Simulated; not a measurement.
**Run report: Ti₃Ge₈Mo, band-structure calculation**

The run: band-structure calculation of Ti₃Ge₈Mo (C222, 12 atoms in the cell). Method and program: DFT PBE, scalar-relativistic, plane waves, PAW, no spin polarisation.

The structure was made by a generator, so it may or may not be a known phase. Figures and captions count atoms from 1; the log counts them from 0 in places.

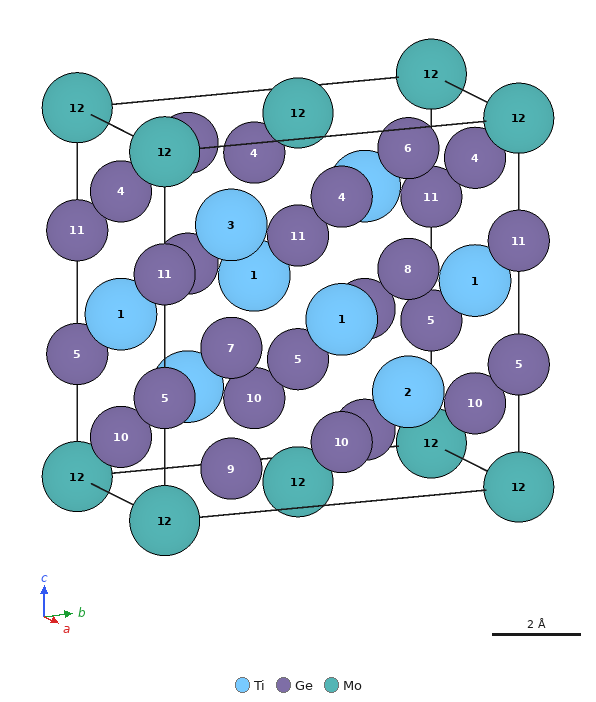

Figure 1. The input geometry (spheres-only view of the cell 2 times as large as that of the calculation, set on its symmetry axes, seen slightly off an axis; atoms are numbered from 1 in the order of the input).

## Summary

```tsv
quantity	value
outcome	converged
space group (tolerance 0.01 Å)	C222 (21)
electrons treated	162
free energy	−46818.9382 eV
Fermi energy	14.573 eV
gap on the k-point mesh	none (metallic)
pressure	0.00 GPa
largest force (length of the vector)	0.002 eV/Å
hardware	4 threads of Intel Xeon @ 2.70GHz, 189 GiB of memory available, shared host
wall time	4.1 min (CPU time 16 min)
peak memory	3.2 GiB
```

## The input
```yaml
crystal:
  lattice:
    - [2.5093807364, -4.4112546945, 0.0]
    - [2.5093807364, 4.4112546945, 0.0]
    - [0.0, 0.0, 8.6393424404]
  atoms:
    - { symbol: Ti, position: [0.5, 0.5, 0.5] }
    - { symbol: Ti, position: [0.0, 0.5, 0.2509478091] }
    - { symbol: Ti, position: [0.5, 0.0, 0.7490521909] }
    - { symbol: Ge, position: [0.5, 0.5, 0.8328070054] }
    - { symbol: Ge, position: [0.0, 0.0, 0.3323184079] }
    - { symbol: Ge, position: [0.0, 0.5, 0.9115716398] }
    - { symbol: Ge, position: [0.5, 0.0, 0.4157816725] }
    - { symbol: Ge, position: [0.0, 0.5, 0.5842183275] }
    - { symbol: Ge, position: [0.5, 0.0, 0.0884283602] }
    - { symbol: Ge, position: [0.5, 0.5, 0.1671929946] }
    - { symbol: Ge, position: [0.0, 0.0, 0.6676815921] }
    - { symbol: Mo, position: [0.0, 0.0, 0.0] }
basis:
  ecutwfc: 420
kpoints:
  mp_grid: { grid: [10, 10, 6] }
  band_path:
    path:
      - [[0.0, 0.0, 0.0], [-0.5, 0.5, 0.0], [-0.33090006, 0.66909994, 0.0]]
      - [[0.33090006, 0.33090006, 0.0], [0.0, 0.0, 0.0], [0.0, 0.0, 0.5], [0.33090006, 0.33090006, 0.5]]
      - [[-0.33090006, 0.66909994, 0.5], [-0.5, 0.5, 0.5], [-0.5, 0.5, 0.0]]
      - [[0.0, 0.0, 0.0], [0.0, 0.5, 0.0], [0.0, 0.5, 0.5], [0.0, 0.0, 0.5], [-0.5, 0.5, 0.5]]
    npoints: 10
hamiltonian:
  xc: pbe
scf:
  occupations: { method: gaussian, width: 0.1 }
  n_extra_bands: 30
output:
  forces: true
  stress: true
  eigenvalues: true
  populations: true
  dos: { projected: true, de: 0.02, nscf_kmesh: { grid: [12, 12, 8] } }
  bader: false
  write_density: true
  write_potential: true
  elf: true
  volumetric_format: npy
```

Run as:
```bash
dft run input.yaml --threads 4 --pin off --max-ram 8192MiB --backend cpu --events-out ev --progress --plain --runs-dir out
```

## Output
```
scf.n_extra_bands = 30 over 81 filled bands (N_el = 162.0): the run solves 111 bands
Engine: dft, x86_64-unknown-linux-gnu
Pseudopotentials: kind: paw
Pseudopotential: Ti, paw, valence charge 12, recommended cutoff 420 eV (normal), Ti.paw
Pseudopotential: Ge, paw, valence charge 14, recommended cutoff 420 eV (normal), Ge.paw
Pseudopotential: Mo, paw, valence charge 14, recommended cutoff 420 eV (normal), Mo.paw
Functional definition: PBE
  parameter kappa = 0.804
  parameter beta = 0.06672455060314922
  exchange = pbe_x(kappa = kappa, mu = beta*pi^2/3)
  correlation = pbe_c(beta = beta)
Crystal: 12 atoms, lattice volume = 191.267 Å³
Basis set: ecut = 420 eV, 3787 PW (Γ), exchange–correlation on 72×72×120 points (8 copies of the dense FFT grid, shifted against one another)
Bands: 111, of which v1, the nominal top of the filled ones, is band 81 counted from 1 (80 counted from 0)
Symmetry: 4 space group operations
Space group: C222 (ITA 21), of the structure as read, at distance tolerance 5.8e-5 Å
k-points: 124 of 600 (time reversal used)
Non-local potential: Ti, projectors of the file, l = 0: 3, l = 1: 2, l = 2: 3, l = 3: 1
Non-local potential: Ge, projectors of the file, l = 0: 2, l = 1: 2, l = 2: 3, l = 3: 1
Non-local potential: Mo, projectors of the file, l = 0: 3, l = 1: 2, l = 2: 2, l = 3: 1
PAW form: soft (Blöchl's): semilocal exchange-correlation on the pseudo side does not see the compensation charge
PAW one-centre angular grid: Ti, 590 points (default); XC on 64 Gauss nodes
PAW one-centre angular grid: Ge, 590 points (default); XC on 64 Gauss nodes
PAW one-centre angular grid: Mo, 590 points (default); XC on 64 Gauss nodes
Initial density: superposition of atomic densities (neutral atoms: chi_scale 0, normalization atom), corrected by the library's trained network
Initial wavefunctions: pseudopotential atomic-orbital guess
Functional: x = pbe(κ = 0.804, μ = 0.2195149727645171), c = pbe(β = 0.06672455060314922)
SCF iter   1: F=—  HF=-46818.940765 eV  |F-HF|=—  |Δ(HF+E_count)|=         —  Δρ=5.50e-3  dr2=6.66e-2  ethr=1.77e-3  ⟨swp⟩=5.0  Hψ=44196  notcnv=0  defer=945
preconditioner: auto → Kerker (q_TF=auto, 2.654 Å⁻¹)  [metal: Δε(μ)=0.003 eV  Ē_g=20.554 eV  σ=0.100 eV  W_gap=0.02  n_scr=66 (ndim 8)  ℏωp=30.6 eV  f_vac=0.000  D(μ)=4.86/eV (n_scr^D=34)]
SCF iter   2: F=—  HF=-46818.939591 eV  |F-HF|=—  |Δ(HF+E_count)|=   1.17e-3  Δρ=3.07e-3  dr2=2.28e-2  ethr=4.11e-5  ⟨swp⟩=1.1  Hψ=15887  notcnv=0  defer=1044
SCF iter   3: F=—  HF=-46818.938380 eV  |F-HF|=—  |Δ(HF+E_count)|=   1.21e-3  Δρ=4.23e-4  dr2=6.26e-4  ethr=1.41e-5  ⟨swp⟩=2.0  Hψ=13044  notcnv=0  defer=1044
SCF iter   4: F=—  HF=-46818.938300 eV  |F-HF|=—  |Δ(HF+E_count)|=   7.94e-5  Δρ=1.34e-4  dr2=5.24e-5  ethr=3.87e-7  ⟨swp⟩=2.0  Hψ=19173  notcnv=0  defer=1044
SCF iter   5: F=—  HF=-46818.938211 eV  |F-HF|=—  |Δ(HF+E_count)|=   8.94e-5  Δρ=5.94e-5  dr2=9.37e-6  ethr=3.24e-8  ⟨swp⟩=2.0  Hψ=19129  notcnv=0  defer=1044
SCF iter   6: F=—  HF=-46818.938210 eV  |F-HF|=—  |Δ(HF+E_count)|=   1.08e-6  Δρ=1.22e-5  dr2=1.16e-6  ethr=5.78e-9  ⟨swp⟩=2.0  Hψ=13537  notcnv=0  defer=1044
SCF iter   7: F=—  HF=-46818.938210 eV  |F-HF|=—  |Δ(HF+E_count)|=   1.34e-7  Δρ=3.94e-6  dr2=1.34e-7  ethr=7.18e-10  ⟨swp⟩=2.0  Hψ=13454  notcnv=0  defer=1044
SCF iter   8: F=-46818.938210 eV  HF=-46818.938210 eV  |F-HF|=5.90e-9  |Δ(HF+E_count)|=   6.66e-9  Δρ=8.86e-7  dr2=6.19e-9  ethr=6.17e-11  ⟨swp⟩=10.5  Hψ=78439  notcnv=0
SCF 1 converged in 8 iterations: F = -46818.938210 eV  dr2 = 6.19e-9
  greatest PAW one-centre occupation: 0.999 electrons in one spin orbital (limit 2), on the Ti atom at site 0 (counted from 0), in its partial waves of l = 0
NSCF: frozen V_eff on 114 k-points
NSCF: frozen V_eff on 215 k-points
SCF converged after 8 iterations
Free energy (F): -46818.938210 eV
Harris-Foulkes:  -46818.938210 eV  (|F-HF|=5.90e-9)
Internal energy: -46818.913664 eV  (E = F + TS)
E sigma→0 (E₀):  -46818.925937 eV
Entropy (-TS):   -0.024546 eV (-2.045 meV/atom)
Fermi energy:    14.573033 eV
--- Per-component energies (eV) ---
  E_band       = -1114.619493
  E_kinetic    = 2159.721027
  E_local      = -19187.075125  (includes V_loc(G=0)·N_el)
  E_nonlocal   = 3513.942810
  E_hartree    = 8338.066756
  E_xc         = -1088.750034
  E_vxc        = -1123.280131  (∫ρ·V_xc dr)
  E_paw        = -22500.513591  (= ΣΔE_a)
  E_vpaw       = -3154.063797  (= ΣTr[D̂ρ^β])
  E_aug_tail   = 0.002516  (compensation charges beyond the density's cutoff)
  E_ewald      = -18054.308023
  E_smearing   = -0.024546  (= −TS)
  E_closure    = -0.000000  (closes the sum)
  Σ components = -46818.938210   (vs F -46818.938210, Δ=0.00e0)
--- Forces (eV/Å), atoms counted from 1 ---
  atom   1  Ti     0.00000000     0.00000000     0.00000000
  atom   2  Ti     0.00000000     0.00000000    -0.00056809
  atom   3  Ti     0.00000000     0.00000000     0.00056809
  atom   4  Ge     0.00000000    -0.00000000     0.00097359
  atom   5  Ge     0.00000000     0.00000000     0.00021942
  atom   6  Ge     0.00000000     0.00000000    -0.00154922
  atom   7  Ge     0.00000000     0.00000000    -0.00169710
  atom   8  Ge     0.00000000     0.00000000     0.00169710
  atom   9  Ge     0.00000000     0.00000000     0.00154922
  atom  10  Ge     0.00000000     0.00000000    -0.00097359
  atom  11  Ge     0.00000000     0.00000000    -0.00021942
  atom  12  Mo     0.00000000     0.00000000     0.00000000
  max |Σ_I F_I| component: 1.00e-18 eV/Å
--- Stress (GPa, compression-positive) ---
       -0.009345       0.000000       0.000000
        0.000000       0.012704       0.000000
        0.000000       0.000000       0.003617
  P = ⅓ Tr σ = 0.0023 GPa (0.023 kbar)
--- Band table (eV; the first three rows and the last of 124) ---
  k-point 0: bands = ["-46.4859", "-42.3599", "-42.3595", "-42.2791", "-20.6521", "-20.5891", "-20.5668", "-18.6949", "-18.6892", "-18.6834", "-18.6831", "-18.6270", "-18.6155", "-18.6016", "-18.5569", "-18.5524", "-10.2767", "-10.2682", "-10.2332", "-10.2136", "-10.2001", "-10.1937", "-10.1714", "-10.1688", "-10.1667", "-10.1424", "-10.1215", "-10.1206", "-10.1134", "-10.0853", "-10.0763", "-10.0686", "-10.0588", "-10.0524", "-10.0426", "-10.0334", "-10.0328", "-10.0222", "-10.0143", "-10.0101", "-10.0093", "-9.9923", "-9.9896", "-9.9681", "-9.9532", "-9.9446", "-9.9428", "-9.9258", "-9.9161", "-9.9086", "-9.8936", "-9.8877", "-9.8688", "-9.8679", "-9.8662", "-9.8368", "1.4599", "3.2615", "3.3690", "6.7471", "7.1846", "7.8555", "7.8679", "9.1890", "9.2726", "9.6560", "9.7194", "9.8393", "10.5435", "11.6761", "11.7230", "11.7245", "11.8197", "12.0590", "12.1335", "12.2686", "12.4925", "12.8618", "13.0398", "13.1005", "13.5058", "14.9424", "15.3152", "15.8031", "16.3080", "16.3812", "16.6594", "16.7985", "16.9554", "16.9652", "17.0673", "17.1723", "17.1998", "17.3535", "17.5026", "17.5400", "17.6250", "17.7192", "18.1825", "18.4051", "18.4796", "18.7909", "19.2778", "19.3346", "19.3847", "20.0808", "20.3286", "20.7218", "20.8183", "21.0014", "21.1346"]
  k-point 1: bands = ["-46.4859", "-42.3599", "-42.3595", "-42.2791", "-20.6521", "-20.5891", "-20.5669", "-18.6953", "-18.6888", "-18.6836", "-18.6829", "-18.6270", "-18.6155", "-18.6017", "-18.5569", "-18.5524", "-10.2767", "-10.2682", "-10.2332", "-10.2136", "-10.2001", "-10.1936", "-10.1713", "-10.1689", "-10.1666", "-10.1425", "-10.1214", "-10.1201", "-10.1135", "-10.0857", "-10.0757", "-10.0690", "-10.0584", "-10.0528", "-10.0424", "-10.0349", "-10.0323", "-10.0226", "-10.0146", "-10.0095", "-10.0081", "-9.9926", "-9.9894", "-9.9681", "-9.9532", "-9.9446", "-9.9432", "-9.9258", "-9.9161", "-9.9086", "-9.8935", "-9.8878", "-9.8688", "-9.8679", "-9.8662", "-9.8368", "1.5140", "2.7752", "3.9247", "6.5439", "7.1352", "7.6682", "8.0706", "9.1557", "9.2028", "9.6039", "9.9643", "9.9890", "10.5164", "11.5398", "11.6846", "11.7115", "12.0645", "12.1153", "12.2798", "12.3474", "12.4455", "12.7944", "12.9973", "13.1488", "13.4654", "14.3925", "15.3966", "15.7810", "16.2556", "16.3098", "16.6105", "16.7574", "16.8357", "16.9254", "16.9589", "17.0885", "17.2416", "17.4373", "17.6324", "17.7058", "17.7215", "17.8168", "18.2803", "18.3285", "18.4405", "18.5302", "19.1060", "19.2178", "19.2782", "20.2937", "21.0009", "21.0680", "21.0703", "21.2339", "21.5170"]
  k-point 2: bands = ["-46.4859", "-42.3599", "-42.3595", "-42.2791", "-20.6521", "-20.5891", "-20.5668", "-18.6959", "-18.6881", "-18.6838", "-18.6826", "-18.6270", "-18.6155", "-18.6018", "-18.5569", "-18.5523", "-10.2767", "-10.2681", "-10.2331", "-10.2136", "-10.2001", "-10.1934", "-10.1712", "-10.1689", "-10.1665", "-10.1427", "-10.1210", "-10.1193", "-10.1139", "-10.0865", "-10.0742", "-10.0702", "-10.0575", "-10.0537", "-10.0419", "-10.0375", "-10.0316", "-10.0232", "-10.0150", "-10.0085", "-10.0059", "-9.9932", "-9.9890", "-9.9682", "-9.9530", "-9.9448", "-9.9441", "-9.9259", "-9.9161", "-9.9086", "-9.8934", "-9.8879", "-9.8688", "-9.8679", "-9.8663", "-9.8368", "1.6736", "2.3222", "4.5852", "5.9737", "7.1714", "7.4978", "8.3034", "8.8906", "9.2423", "9.4707", "10.1245", "10.4413", "10.6905", "11.4419", "11.6942", "11.7126", "12.0880", "12.3404", "12.3603", "12.5158", "12.5572", "12.8181", "12.9315", "13.2133", "13.3697", "13.4820", "15.2507", "15.6536", "16.1388", "16.1986", "16.5646", "16.6913", "16.7370", "16.7889", "16.9218", "16.9339", "17.4077", "17.5760", "17.6377", "17.7024", "17.9769", "18.0554", "18.0810", "18.1876", "18.2358", "18.7907", "18.9906", "19.0751", "19.2335", "21.2583", "21.2717", "21.4742", "21.6253", "22.1644", "22.1748"]
  k-point 123: bands = ["-46.4858", "-42.3594", "-42.3594", "-42.2794", "-20.6577", "-20.5885", "-20.5687", "-18.6977", "-18.6953", "-18.6893", "-18.6845", "-18.6383", "-18.6155", "-18.5763", "-18.5638", "-18.5604", "-10.2654", "-10.2592", "-10.2525", "-10.2358", "-10.1906", "-10.1884", "-10.1677", "-10.1554", "-10.1507", "-10.1470", "-10.1134", "-10.0929", "-10.0928", "-10.0886", "-10.0812", "-10.0692", "-10.0633", "-10.0583", "-10.0565", "-10.0540", "-10.0404", "-10.0358", "-10.0328", "-10.0283", "-9.9795", "-9.9746", "-9.9652", "-9.9645", "-9.9609", "-9.9372", "-9.9273", "-9.9268", "-9.9134", "-9.8994", "-9.8840", "-9.8800", "-9.8794", "-9.8773", "-9.8694", "-9.8655", "3.6591", "3.7167", "3.7846", "3.8068", "6.5228", "6.5679", "6.6685", "6.7357", "9.9163", "10.0026", "10.1564", "10.3031", "11.4566", "11.5620", "11.5885", "11.6939", "12.0435", "12.7538", "12.9918", "13.1256", "13.4102", "13.5422", "13.9133", "13.9423", "14.4777", "14.5134", "14.9157", "15.0558", "15.8340", "15.9053", "15.9577", "15.9969", "16.2484", "16.4819", "16.5134", "16.5585", "17.5809", "17.6444", "17.6943", "17.7513", "18.6685", "18.6782", "18.6808", "18.7137", "19.3692", "19.4710", "19.4857", "19.4980", "20.8428", "20.9353", "21.0707", "21.1294", "22.0847", "22.2319", "22.2356"]
--- Löwdin populations: 12 sites ---
  site symbol       q [e]
     0     Ti     11.4935
     1     Ti     11.4829
     2     Ti     11.4829
     3     Ge     14.1245
     4     Ge     14.1688
     5     Ge     14.0670
     6     Ge     14.1948
     7     Ge     14.1948
     8     Ge     14.0670
     9     Ge     14.1245
    10     Ge     14.1688
    11     Mo     13.9271
  spilling = 0.003106 (of n_electrons = 162.000000)
```

## File populations.tsv
```
# site	symbol	l	j	q
# orbitals = lowdin
# n_electrons = 162.000000
# spilling = 0.003106
0	Ti	0_3S	-	1.903192
0	Ti	0_4S	-	0.472909
0	Ti	1_3P	-	5.988027
0	Ti	2_3D	-	3.129387
1	Ti	0_3S	-	1.902393
1	Ti	0_4S	-	0.469487
1	Ti	1_3P	-	5.988022
1	Ti	2_3D	-	3.123018
2	Ti	0_3S	-	1.902393
2	Ti	0_4S	-	0.469487
2	Ti	1_3P	-	5.988022
2	Ti	2_3D	-	3.123018
3	Ge	0_4S	-	1.433207
3	Ge	1_4P	-	2.694204
3	Ge	2_3D	-	9.997081
4	Ge	0_4S	-	1.435006
4	Ge	1_4P	-	2.736942
4	Ge	2_3D	-	9.996902
5	Ge	0_4S	-	1.403495
5	Ge	1_4P	-	2.666370
5	Ge	2_3D	-	9.997143
6	Ge	0_4S	-	1.440206
6	Ge	1_4P	-	2.757722
6	Ge	2_3D	-	9.996891
7	Ge	0_4S	-	1.440206
7	Ge	1_4P	-	2.757722
7	Ge	2_3D	-	9.996891
8	Ge	0_4S	-	1.403495
8	Ge	1_4P	-	2.666370
8	Ge	2_3D	-	9.997143
9	Ge	0_4S	-	1.433207
9	Ge	1_4P	-	2.694204
9	Ge	2_3D	-	9.997081
10	Ge	0_4S	-	1.435006
10	Ge	1_4P	-	2.736942
10	Ge	2_3D	-	9.996902
11	Mo	0_4S	-	1.951116
11	Mo	0_5S	-	0.446427
11	Mo	1_4P	-	5.984639
11	Mo	2_4D	-	5.544918
```

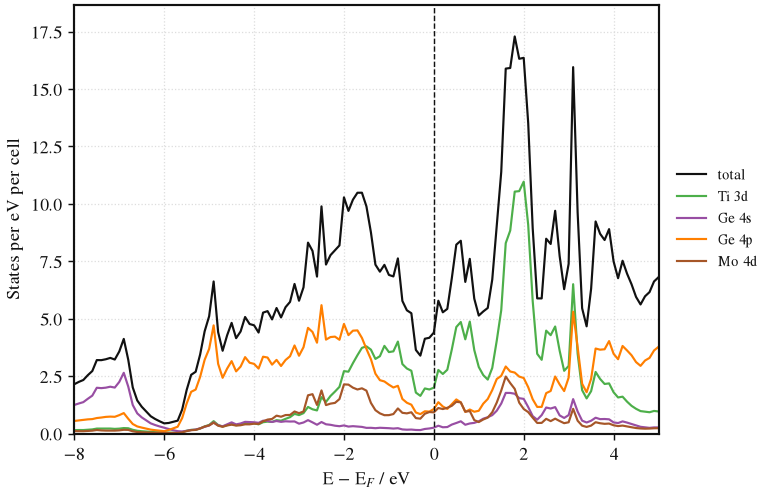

Figure 2. Density of states (projected on Löwdin-orthogonalised atomic shells), with energies from the Fermi level. There are states at the Fermi level: a metal at this level of theory.

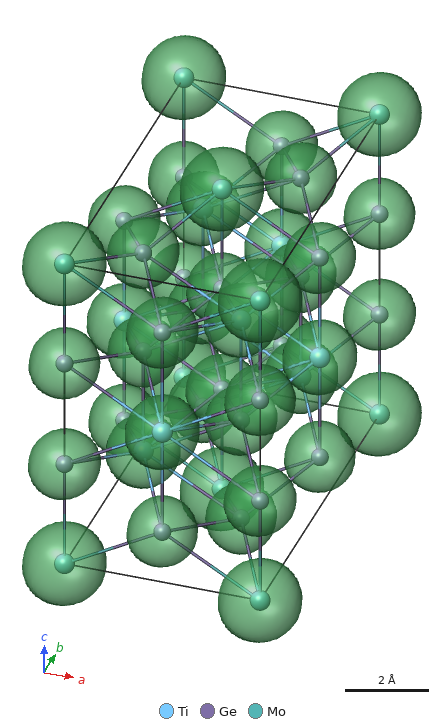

Figure 3. Isosurface of the valence pseudo-density at 0.6 e/Å³ (green), seen at an oblique angle. Sticks mark near contacts. The outline is the cell set on symmetry axes. At this value the density breaks into separate islands; it holds about 75 % of the electrons treated as valence (semicore included). It is pinched off along the Ge–Ge (2.63 Å), Ti–Ge (2.63 Å), Ge–Mo (2.65 Å) and Ge–Mo (2.87 Å) contacts. On the grid the lowest density along these lines, outside the cores, is 0.34 e/Å³ (Ge–Ge, 2.63 Å), 0.3 e/Å³ (Ti–Ge, 2.63 Å), 0.37 e/Å³ (Ge–Mo, 2.65 Å) and 0.23 e/Å³ (Ge–Mo, 2.87 Å). In a PAW calculation such maps are meaningful between the atoms, not at the nuclei.

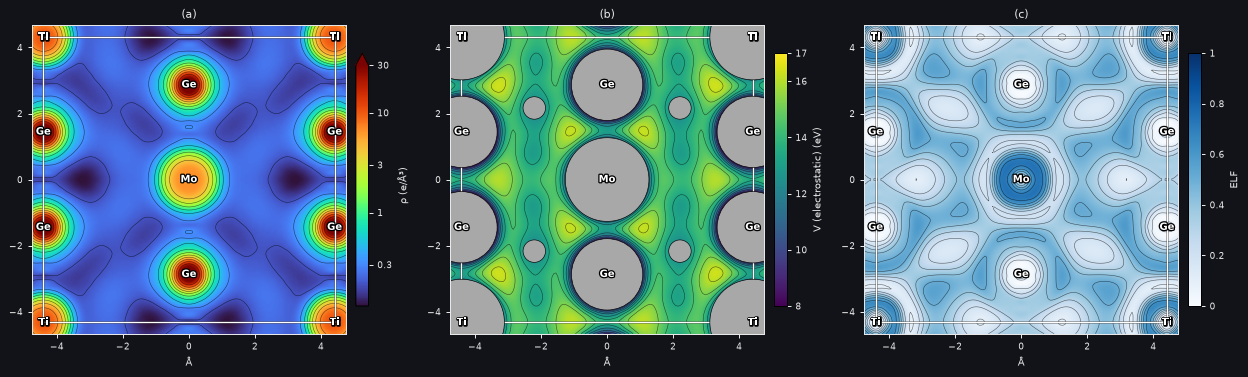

Figure 4. (a) valence charge density (pseudo); (b) electrostatic potential energy of an electron; (c) ELF on the (100) plane of the conventional cell. Grey discs, where drawn, cover atomic cores. The section cuts through Ti, Ge and Mo sites. Ge–Mo (2.87 Å): ρ at the midpoint is about 0.25 e/Å³; the ELF is about 0.35 at the midpoint (no shared electron pair). Ti–Ge (2.88 Å): the density is about 0.2 e/Å³ at the midpoint; the ELF is about 0.35 at the midpoint; no localised pair between them. Away from the nuclei the density in this plane falls to 0.12 e/Å³ at its lowest. The strong features right at Ti and Mo lie inside the PAW spheres (semicore, d or f shells) and say nothing about bonding. Outside the cores the potential energy rises away from the atoms and is highest about 1.8 Å from the nearest atoms; outside the discs it spans about 8 eV, and its zero is arbitrary.
